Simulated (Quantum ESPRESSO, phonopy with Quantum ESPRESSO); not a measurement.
# Grüneisen parameters and expansion of Be2C (Fm-3m), part 6 of 8

Aim: how the vibrations of Be2C shift with volume, and the expansion that follows.

What experiment has found for this phase:
- heat capacity C_P per formula unit 43.3 J/mol/K near room temperature (given in “High-Throughput Prediction of Finite-Temperature Properties using the Quasi-Harmonic Approximation”, 2016, arXiv:1603.06924)

Quantum ESPRESSO 7.5; DFT LDA, scalar-relativistic, plane waves, GBRV ultrasoft pseudopotentials.

So far. Step 5 (Born charges and dielectric tensor): The Born charges sum to zero within 0.030 e; the rest is removed before use. Acoustic frequencies in this log differ from zero by the error of the sum rule, which ph.x does not impose. Step 6 (A displaced supercell): At this level the gap is 1.20 eV on the k-mesh of the self-consistent run, which can miss the band edges.

The database entry behind the starting cell differs from later determinations by our own check (0.1 to 0.3 % short, probably kX units), so it need not match the best structure at ambient conditions.

**8. Lattice dynamics at this volume, V/V0 1**

This step: DFT LDA, scalar-relativistic, plane waves, GBRV ultrasoft pseudopotentials (phonopy with Quantum ESPRESSO 4.10.0 / 7.5).

The job ended after 4.5 min (4 threads of Arm Neoverse N1, shared host).

Numbers from this step:

```yaml
point_group: m-3m
highest_frequency: 977.1 cm⁻¹
debye_temperature_from_the_second_moment: 1226 K
lowest_frequency_on_the_path: 0.1 cm⁻¹
zero_point_energy: 0.3566 eV/cell
```

Phonopy, LO-TO term from ph.x's tensors. The phonon branches at the labelled points (cm⁻¹):

```csv
point,branch 1,branch 2,branch 3,branch 4,branch 5,branch 6,branch 7,branch 8,branch 9
Γ,0,0,0,675,675,723,723,723,966
X,428,428,447,627,627,758,758,803,977
U,433,466,521,590,700,752,758,763,920
jump to K,433,466,521,590,700,752,758,763,920
Γ,0,0,0,675,675,723,723,723,966
L,432,432,628,628,654,703,703,817,821
W,407,471,599,599,647,730,730,856,880
X,428,428,447,627,627,758,758,803,977
```

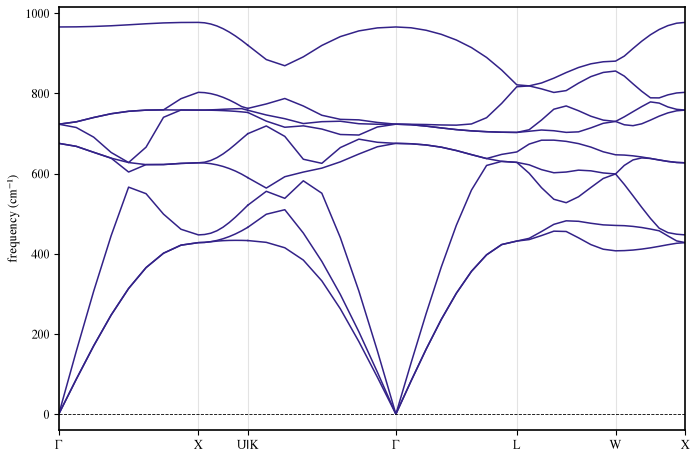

Phonon branches along the path.

Harmonic. Thermo, by row:

```csv
T (K),F_vib (meV/atom),S (J/mol-atom/K),C_V (J/mol-atom/K)
0,118.9,0,0
50,118.9,0.018,0.062
100,118.8,0.228,0.86
150,118.5,0.967,3.173
200,117.7,2.308,6.358
250,116.1,4.073,9.535
300,113.5,6.062,12.28
350,109.8,8.13,14.52
400,105,10.19,16.3
450,99.23,12.19,17.7
500,92.41,14.12,18.82
550,84.61,15.96,19.71
600,75.89,17.7,20.43
650,66.28,19.36,21.02
700,55.83,20.94,21.51
750,44.59,22.44,21.91
800,32.59,23.86,22.25
850,19.87,25.22,22.53
900,6.47,26.51,22.77
950,-7.6,27.75,22.98
1000,-22.29,28.93,23.16
```

The modes has structure finer than the step of the table below, so its rows give means over 50 cm⁻¹, whole bins alone (the curve runs from -10 to 1016 cm⁻¹). Peaks (cm⁻¹: height): Be 422.5: 0.0184, 474.1: 0.0139, 616.2: 0.0150, 732.3: 0.0226, 874.4: 0.00703; C 454.8: 0.00324, 622.6: 0.0138, 719.4: 0.0148, 951.8: 0.00294.

Phonopy on the run's constants, 21x21x21 mesh, Gaussian sigma 7.3 cm⁻¹. The modes by wavenumber; means over each step; values in 1/cm⁻¹/cell:

```csv
wavenumber (cm⁻¹),Be,C
50,3.3e-5,2.3e-5
100,1.2e-4,7.9e-5
150,2.6e-4,1.7e-4
200,5.0e-4,3.2e-4
250,9.3e-4,5.6e-4
300,0.00154,8.5e-4
350,0.00280,0.00131
400,0.00931,0.00221
450,0.0131,0.00284
500,0.00924,0.00177
550,0.00805,0.00224
600,0.0111,0.00695
650,0.0101,0.00978
700,0.0119,0.0108
750,0.0187,0.0117
800,0.00716,0.00272
850,0.00422,9.9e-4
900,0.00604,0.00219
950,0.00477,0.00244
```

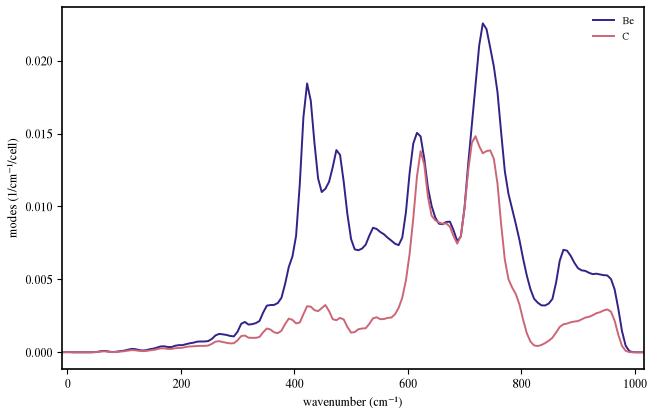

Modes against wavenumber.

No LO-TO term. Modes at Γ, with each element's share of the kinetic energy:

```csv
mode,frequency (cm⁻¹),symmetry,Be %,C %
1,0.0,T1u,60,40
2,0.0,T1u,60,40
3,0.0,T1u,60,40
4,675.4,T1u,40,60
5,675.4,T1u,40,60
6,675.4,T1u,40,60
7,723.2,T2g,100,0
8,723.2,T2g,100,0
9,723.2,T2g,100,0
```

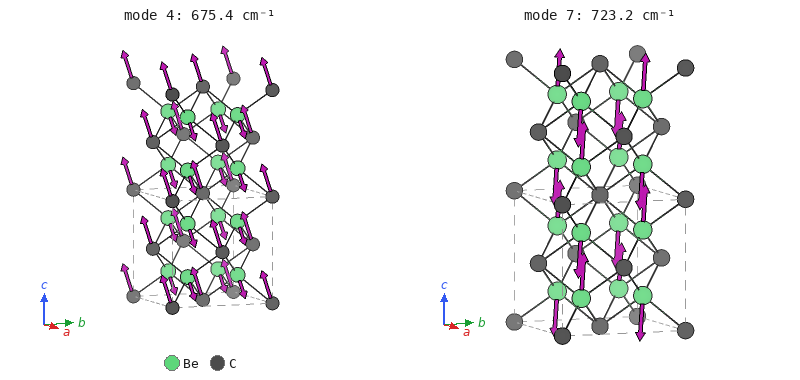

Displacement patterns of modes 4 and 7 at Γ; arrows are exaggerated. 1×1×2 conventional cells are drawn. Some periodic images of atoms are drawn too.

No mode is imaginary beyond numerical noise along the path.

The time given is that of the 2 pw.x runs on displaced cells behind this step.

**9. Ground state at this cell, V/V0 1.015**

A tight ground state at this cell gives the energy of this member; its pressure is the stress at this cutoff, which can carry an offset from the finite basis.

This step: DFT LDA, scalar-relativistic, plane waves, GBRV ultrasoft pseudopotentials (Quantum ESPRESSO 7.5).

System of this step: Be2C. The structure is cubic, space group Fm-3m (No. 225). The conventional cell has a = 4.291 Å, b = 4.291 Å, c = 4.291 Å, α = 90.00°, β = 90.00°, γ = 90.00°. Be has 4 C at 1.86 Å nearest. C has 8 Be at 1.86 Å nearest. Farther neighbours are not listed.

Input file scf.in:

```
&CONTROL
  calculation = 'scf'
  prefix      = 'x'
  outdir      = './tmp'
  pseudo_dir  = './pseudo'
  tprnfor     = .true.
  tstress     = .true.
/
&SYSTEM
  ibrav       = 0
  nat         = 3
  ntyp        = 2
  ecutwfc     = 45.0
  ecutrho     = 270.0
  occupations = 'fixed'
  nbnd        = 8
/
&ELECTRONS
  conv_thr         = 1.0d-12
  mixing_beta      = 0.7
  electron_maxstep = 100
/
ATOMIC_SPECIES
 Be      9.0122  Be.upf
 C      12.0110  C.upf
CELL_PARAMETERS angstrom
     0.000000000    2.145361741    2.145361741
     2.145361741    0.000000000    2.145361741
     2.145361741    2.145361741    0.000000000
ATOMIC_POSITIONS crystal
 Be     0.250000000   0.250000000   0.250000000
 Be     0.750000000   0.750000000   0.750000000
 C      0.000000000   0.000000000   0.000000000
K_POINTS automatic
 12 12 12 0 0 0
```

Command:

```bash
$ OMP_NUM_THREADS=1 mpirun -n 4 pw.x -nk 4 -in scf.in > scf.out
```

Output:

```text
[banner, memory and clock lines left out]
Program PWSCF v.7.5

     Message from routine setup:
     using ibrav=0 with symmetry is DISCOURAGED, use correct ibrav instead

     G-vector sticks info

     bravais-lattice index     =            0
     lattice parameter (alat)  =       5.7334  a.u.
     unit-cell volume          =     133.2687 (a.u.)^3
     number of atoms/cell      =            3
     number of atomic types    =            2
     number of electrons       =        12.00
[...]
atom    3 type  2   force =     0.00000000    0.00000000   -0.00000000

     Total force =     0.000000     Total SCF correction =     0.000000

     Computing stress (Cartesian axis) and pressure

          total   stress  (Ry/bohr**3)                   (kbar)     P=      -31.94
  -0.00021713   0.00000000  -0.00000000          -31.94        0.00       -0.00
   0.00000000  -0.00021713  -0.00000000            0.00      -31.94       -0.00
  -0.00000000  -0.00000000  -0.00021713           -0.00       -0.00      -31.94

     XML data file, charge density, pseudopotentials, collected wavefunctions
[key lines of the parts left out:]
!    total energy              =     -67.58295705 Ry
convergence has been achieved in  15 iterations
```

Run time: 8 s. Hardware: 4 MPI ranks.

At this level the gap is 1.20 eV on the k-mesh of the self-consistent run, which can miss the band edges.

**10. Zone-centre response**

In a polar crystal the Born charges and ε∞ give the long-range dipole term that a finite supercell misses. They are those of this k-mesh and were not tested on a denser one; where the gap is small they converge slowly, and the LO modes with them.

Input file ph.in:

```
phonons
&INPUTPH
  prefix = 'x'
  outdir = './tmp'
  fildyn = 'x.dyn'
  tr2_ph = 1.0d-18
  epsil  = .true.
/
0.000000000 0.000000000 0.000000000
```

scf.in is that of step 9.

Command:

```bash
$ OMP_NUM_THREADS=1 mpirun -n 4 ph.x -nk 4 -in ph.in > ph.out
```

Output:

```text
[banner, memory and clock lines left out]
Program PHONON v.7.5

     ./tmp/x.save/

     IMPORTANT: XC functional enforced from input :
     Exchange-correlation= PZ
                           (   1   1   0   0   0   0   0)
     Any further DFT definition will be discarded
     Please, verify this is what you really want

     G-vector sticks info

     Reading collected, re-writing distributed wavefunctions in ./tmp/

     Number and degeneracy of irreps per q-point
       N         xq(1)         xq(2)         xq(3)   N irreps
[...]
freq (    1) =       0.753163 [THz] =      25.122828 [cm-1]
     freq (    2) =       0.753163 [THz] =      25.122828 [cm-1]
     freq (    3) =       0.753163 [THz] =      25.122828 [cm-1]
[...]
freq (    8) =      21.313060 [THz] =     710.927173 [cm-1]
     freq (    9) =      21.313060 [THz] =     710.927173 [cm-1]
 **************************************************************************

     Mode symmetry, O_h (m-3m)  point group:

     freq (   1-   3) =         25.1  [cm-1]   --> T_1u G_15  G_4- I
     freq (   4-   6) =        658.2  [cm-1]   --> T_1u G_15  G_4- I
     freq (   7-   9) =        710.9  [cm-1]   --> T_2g G_25' G_5+ R
```

It took 89 s on 4 MPI ranks.

ε∞:

```
6.89 0.00 0.00
0.00 6.89 0.00
0.00 0.00 6.89
```

The Born charges sum to zero within 0.030 e; the rest is removed before use. Acoustic frequencies in this log differ from zero by the error of the sum rule, which ph.x does not impose.

**11. A displaced supercell**

One atom (for the harmonic constants) or a pair of atoms (for the cubic ones) is moved by a few hundredths of an ångström; the forces on all atoms give a column of force constants. The threshold is tight because the forces are small.

System of this step: Be2C. The structure is monoclinic, space group Cm (No. 8). Conventional cell: a = 10.510 Å, b = 6.068 Å, c = 6.068 Å, α = 90.00°, β = 125.26°, γ = 90.00°. Nearest to Be lie 4 C at 1.84 to 1.87 Å. Nearest to Be lie 4 C at 1.86 Å. Be has 4 C at 1.86 Å nearest. Nearest to Be lie 4 C at 1.86 Å. Farther neighbours are not listed.

Input file disp-00001.in:

```
&CONTROL
  calculation = 'scf'
  prefix      = 'x'
  outdir      = './tmp'
  pseudo_dir  = './pseudo'
  tprnfor     = .true.
  disk_io     = 'none'
/
&SYSTEM
  ibrav       = 0
  nat         = 24
  ntyp        = 2
  ecutwfc     = 45.0
  ecutrho     = 270.0
  occupations = 'fixed'
  nbnd        = 50
/
&ELECTRONS
  conv_thr         = 1.0d-11
  mixing_beta      = 0.7
  electron_maxstep = 100
/
ATOMIC_SPECIES
 Be      9.0122  Be.upf
 C      12.0110  C.upf
CELL_PARAMETERS angstrom
     0.000000000    4.290723481    4.290723481
     4.290723481    0.000000000    4.290723481
     4.290723481    4.290723481    0.000000000
ATOMIC_POSITIONS crystal
 Be     0.128295979   0.125000000   0.125000000
 Be     0.625000000   0.125000000   0.125000000
 Be     0.125000000   0.625000000   0.125000000
 Be     0.625000000   0.625000000   0.125000000
 Be     0.125000000   0.125000000   0.625000000
 Be     0.625000000   0.125000000   0.625000000
 Be     0.125000000   0.625000000   0.625000000
 Be     0.625000000   0.625000000   0.625000000
 Be     0.375000000   0.375000000   0.375000000
 Be     0.875000000   0.375000000   0.375000000
 Be     0.375000000   0.875000000   0.375000000
 Be     0.875000000   0.875000000   0.375000000
 Be     0.375000000   0.375000000   0.875000000
 Be     0.875000000   0.375000000   0.875000000
 Be     0.375000000   0.875000000   0.875000000
 Be     0.875000000   0.875000000   0.875000000
 C      0.000000000   0.000000000   0.000000000
 C      0.500000000   0.000000000   0.000000000
 C      0.000000000   0.500000000   0.000000000
 C      0.500000000   0.500000000   0.000000000
 C      0.000000000   0.000000000   0.500000000
 C      0.500000000   0.000000000   0.500000000
 C      0.000000000   0.500000000   0.500000000
 C      0.500000000   0.500000000   0.500000000
K_POINTS automatic
 4 4 4 0 0 0
```

Command:

```bash
$ OMP_NUM_THREADS=1 mpirun -n 2 pw.x -nk 2 -in disp-00001.in > disp-00001.out
```

Output:

```text
[banner, memory and clock lines left out]
Program PWSCF v.7.5

     Message from routine setup:
     using ibrav=0 with symmetry is DISCOURAGED, use correct ibrav instead

     G-vector sticks info

     bravais-lattice index     =            0
     lattice parameter (alat)  =      11.4669  a.u.
     unit-cell volume          =    1066.1497 (a.u.)^3
     number of atoms/cell      =           24
     number of atomic types    =            2
     number of electrons       =        96.00
[...]
atom    1 type  1   force =     0.00018848   -0.00742217   -0.00742217
     atom    2 type  1   force =    -0.00000085    0.00107363    0.00107363
     atom    3 type  1   force =     0.00056654   -0.00045964    0.00050258
[...]
atom   23 type  2   force =    -0.00002253   -0.00002839   -0.00002839
     atom   24 type  2   force =     0.00002407   -0.00002898   -0.00002898

     Total force =     0.011930     Total SCF correction =     0.000002
     Message from routine punch:
     Nothing written, as per user request (disk_io='none')
[key lines of the parts left out:]
!    total energy              =    -540.66319426 Ry
convergence has been achieved in  16 iterations
```

Elapsed: 4.9 min, on 2 MPI ranks.

**12. Phonons, V/V0 1.015**

This step: DFT LDA, scalar-relativistic, plane waves, GBRV ultrasoft pseudopotentials (phonopy with Quantum ESPRESSO 4.10.0 / 7.5).

Elapsed: 4.9 min, on 4 threads.

Phonopy, LO-TO term from ph.x's tensors. The phonon branches at the labelled points (cm⁻¹):

```csv
point,branch 1,branch 2,branch 3,branch 4,branch 5,branch 6,branch 7,branch 8,branch 9
Γ,0,0,0,658,658,711,711,711,951
X,417,417,436,620,620,741,741,790,966
U,422,455,512,584,689,734,744,749,908
jump to K,422,455,512,584,689,734,744,749,908
Γ,0,0,0,658,658,711,711,711,951
L,428,428,616,616,639,684,684,806,810
W,395,461,590,590,637,715,715,841,869
X,417,417,436,620,620,741,741,790,966
```

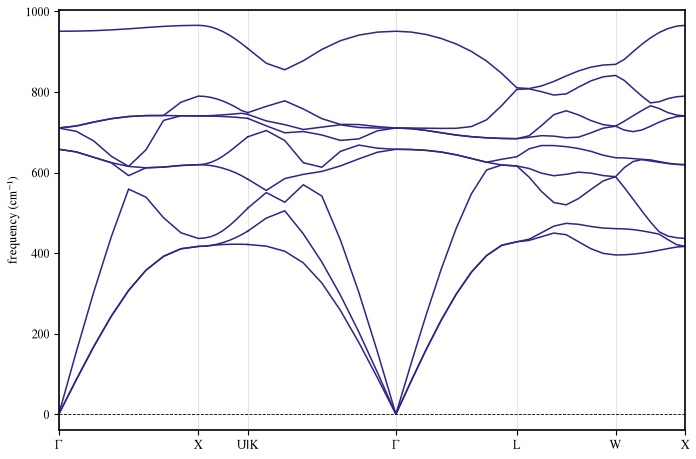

Phonon branches along the path.

No mode is imaginary beyond numerical noise along the path. The highest zone-centre mode (no LO–TO term) moved by -1.7 % for a volume change of +1.5 %.

The time given is that of the 2 pw.x runs on displaced cells behind this step.

**13. Self-consistent run, V/V0 0.985**

A tight ground state at this cell gives the energy of this member; its pressure is the stress at this cutoff, which can carry an offset from the finite basis.

This step: DFT LDA, scalar-relativistic, plane waves, GBRV ultrasoft pseudopotentials (Quantum ESPRESSO 7.5).

System of this step: Be2C. It takes space group Fm-3m (No. 225, cubic). Conventional cell: a = 4.248 Å, b = 4.248 Å, c = 4.248 Å, α = 90.00°, β = 90.00°, γ = 90.00°. Be has 4 C at 1.84 Å nearest. C has 8 Be at 1.84 Å nearest. Farther neighbours are not listed.

Edit scf.in of step 10 so:

```diff
@@ -26,5 +26,5 @@
 CELL_PARAMETERS angstrom
-     0.000000000    2.145361741    2.145361741
-     2.145361741    0.000000000    2.145361741
-     2.145361741    2.145361741    0.000000000
+     0.000000000    2.124013441    2.124013441
+     2.124013441    0.000000000    2.124013441
+     2.124013441    2.124013441    0.000000000
 ATOMIC_POSITIONS crystal
```

Command:

```bash
$ OMP_NUM_THREADS=1 mpirun -n 4 pw.x -nk 4 -in scf.in > scf.out
```

Output:

```text
[banner, memory and clock lines left out]
Program PWSCF v.7.5

     Message from routine setup:
     using ibrav=0 with symmetry is DISCOURAGED, use correct ibrav instead

     G-vector sticks info

     bravais-lattice index     =            0
     lattice parameter (alat)  =       5.6764  a.u.
     unit-cell volume          =     129.3297 (a.u.)^3
     number of atoms/cell      =            3
     number of atomic types    =            2
     number of electrons       =        12.00
[...]
atom    3 type  2   force =    -0.00000000    0.00000000   -0.00000000

     Total force =     0.000000     Total SCF correction =     0.000000

     Computing stress (Cartesian axis) and pressure

          total   stress  (Ry/bohr**3)                   (kbar)     P=       33.00
   0.00022430  -0.00000000   0.00000000           33.00       -0.00        0.00
  -0.00000000   0.00022430   0.00000000           -0.00       33.00        0.00
   0.00000000   0.00000000   0.00022430            0.00        0.00       33.00

     XML data file, charge density, pseudopotentials, collected wavefunctions
[key lines of the parts left out:]
!    total energy              =     -67.58289256 Ry
convergence has been achieved in  17 iterations
```

It took 5.3 s on 4 MPI ranks.

The run ends at a pressure of 3.30 GPa.

**14. Born charges and dielectric tensor**

In a polar crystal the Born charges and ε∞ give the long-range dipole term that a finite supercell misses. They are those of this k-mesh and were not tested on a denser one; where the gap is small they converge slowly, and the LO modes with them.

ph.in is that of step 10.

scf.in is that of step 13.

Command:

```bash
$ OMP_NUM_THREADS=1 mpirun -n 4 ph.x -nk 4 -in ph.in > ph.out
```

Output:

```text
[banner, memory and clock lines left out]
Program PHONON v.7.5

     ./tmp/x.save/

     IMPORTANT: XC functional enforced from input :
     Exchange-correlation= PZ
                           (   1   1   0   0   0   0   0)
     Any further DFT definition will be discarded
     Please, verify this is what you really want

     G-vector sticks info

     Reading collected, re-writing distributed wavefunctions in ./tmp/

     Number and degeneracy of irreps per q-point
       N         xq(1)         xq(2)         xq(3)   N irreps
[...]
freq (    1) =      -0.936815 [THz] =     -31.248797 [cm-1]
     freq (    2) =      -0.936815 [THz] =     -31.248797 [cm-1]
     freq (    3) =      -0.936815 [THz] =     -31.248797 [cm-1]
[...]
freq (    8) =      22.029419 [THz] =     734.822326 [cm-1]
     freq (    9) =      22.029419 [THz] =     734.822326 [cm-1]
 **************************************************************************

     Mode symmetry, O_h (m-3m)  point group:

     freq (   1-   3) =        -31.2  [cm-1]   --> T_1u G_15  G_4- I
     freq (   4-   6) =        692.9  [cm-1]   --> T_1u G_15  G_4- I
     freq (   7-   9) =        734.8  [cm-1]   --> T_2g G_25' G_5+ R
```

It took 84 s on 4 MPI ranks.

ε∞:

```
6.82 0.00 0.00
0.00 6.82 0.00
0.00 0.00 6.82
```

The Born charges sum to zero within 0.030 e; the rest is removed before use. Acoustic frequencies in this log differ from zero by the error of the sum rule, which ph.x does not impose.

**15. A displaced supercell**

One atom (for the harmonic constants) or a pair of atoms (for the cubic ones) is moved by a few hundredths of an ångström; the forces on all atoms give a column of force constants. The threshold is tight because the forces are small.

System of this step: Be2C. It takes space group Cm (No. 8, monoclinic). The conventional cell has a = 10.405 Å, b = 6.008 Å, c = 6.008 Å, α = 90.00°, β = 125.26°, γ = 90.00°. Nearest to Be lie 4 C at 1.82 to 1.86 Å. Nearest to Be lie 4 C at 1.84 Å. Be has 4 C at 1.84 Å nearest. Be has 4 C at 1.84 Å nearest. Farther neighbours are not listed.

Edit disp-00001.in of step 11 so:

```diff
@@ -26,7 +26,7 @@
 CELL_PARAMETERS angstrom
-     0.000000000    4.290723481    4.290723481
-     4.290723481    0.000000000    4.290723481
-     4.290723481    4.290723481    0.000000000
+     0.000000000    4.248026883    4.248026883
+     4.248026883    0.000000000    4.248026883
+     4.248026883    4.248026883    0.000000000
 ATOMIC_POSITIONS crystal
- Be     0.128295979   0.125000000   0.125000000
+ Be     0.128329107   0.125000000   0.125000000
  Be     0.625000000   0.125000000   0.125000000
```

Command:

```bash
$ OMP_NUM_THREADS=1 mpirun -n 2 pw.x -nk 2 -in disp-00001.in > disp-00001.out
```

Output:

```text
[banner, memory and clock lines left out]
Program PWSCF v.7.5

     Message from routine setup:
     using ibrav=0 with symmetry is DISCOURAGED, use correct ibrav instead

     G-vector sticks info

     bravais-lattice index     =            0
     lattice parameter (alat)  =      11.3528  a.u.
     unit-cell volume          =    1034.6379 (a.u.)^3
     number of atoms/cell      =           24
     number of atomic types    =            2
     number of electrons       =        96.00
[...]
atom    1 type  1   force =     0.00020975   -0.00797188   -0.00797188
     atom    2 type  1   force =    -0.00000103    0.00109826    0.00109826
     atom    3 type  1   force =     0.00058055   -0.00046430    0.00051302
[...]
atom   23 type  2   force =    -0.00002339   -0.00003032   -0.00003032
     atom   24 type  2   force =     0.00002490   -0.00003106   -0.00003106

     Total force =     0.012771     Total SCF correction =     0.000002
     Message from routine punch:
     Nothing written, as per user request (disk_io='none')
[key lines of the parts left out:]
!    total energy              =    -540.66267931 Ry
convergence has been achieved in  15 iterations
```

The job ended after 4.4 min (2 MPI ranks; 8.9 min of CPU time).

**16. Phonons, V/V0 0.985**

This step: DFT LDA, scalar-relativistic, plane waves, GBRV ultrasoft pseudopotentials (phonopy with Quantum ESPRESSO 4.10.0 / 7.5).

Run time: 4.4 min. Hardware: 4 threads.

Phonopy, LO-TO term from ph.x's tensors. Phonon branches along the path, in cm⁻¹:

```csv
point,branch 1,branch 2,branch 3,branch 4,branch 5,branch 6,branch 7,branch 8,branch 9
Γ,0,0,0,693,693,736,736,736,981
X,439,439,458,634,634,777,777,816,989
U,445,478,531,596,710,771,772,778,933
jump to K,445,478,531,596,710,771,772,778,933
Γ,0,0,0,693,693,736,736,736,981
L,435,435,640,640,669,722,722,827,833
W,420,481,608,608,657,746,746,871,893
X,439,439,458,634,634,777,777,816,989
```

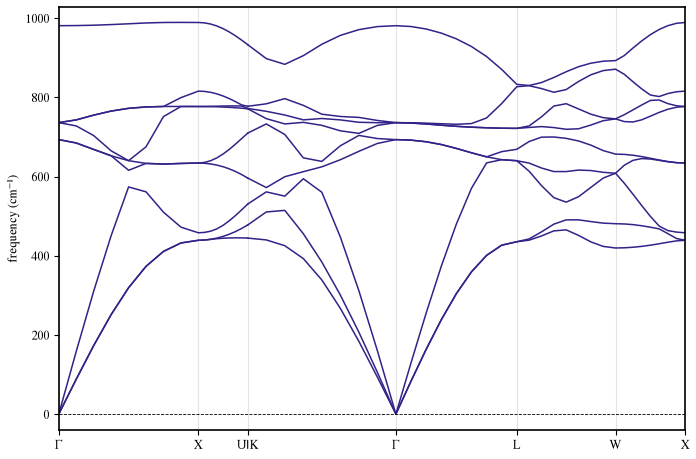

Phonon branches along the path.

No mode is imaginary beyond numerical noise along the path. The highest zone-centre mode (no LO–TO term) moved by +1.8 % for a volume change of -1.5 %.

The time given is that of the 2 pw.x runs on displaced cells behind this step.

(Continued in part 7 of 8.)

[Logs are printed without paths, hosts, clocks, repeated set-up lines and the standing remarks that a program may print on its own settings, such as how far it seeks lower states.]

[Hosts, paths, dates, database ids (printed as entryN), source tags and the programs' standing remarks are cut or masked in the printed files.]

[A step with changed settings may run another functional than the one named; its input shows which.]

[Of the runs on displaced cells, only some may be shown.]
